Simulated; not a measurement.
# Magnetic order in a calculation of LiCrTe₂

LiCrTe₂ in the trigonal space group R3̄m. Collinear spins, LDA+U. Arrows show the moments; their direction in space is only a way to draw them. Other atoms are drawn small. Thin lines mark a cell that repeats in the calculation.

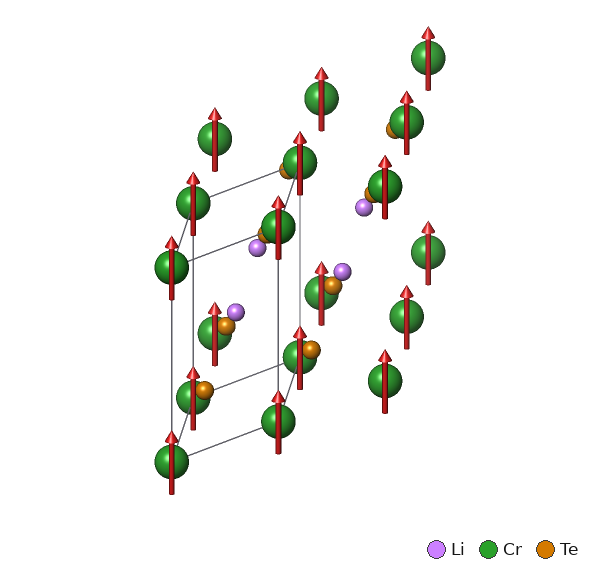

The Cr atoms carry 3.47 μB each, as the program attributes them to the atoms. Weaker moments, up to 0.21 μB on Te, have no arrow. The cell that ran holds one such atom, so the moments of all Cr atoms are parallel by construction. One run doesn't tell whether another order has a lower energy.

Run time: 79 s on 2 threads of Arm Neoverse V1, shared host (cell relaxation, LDA+U, spin-polarised, LiCrTe2, 4 atoms, k-mesh 10×10×10, cutoff 420 eV).
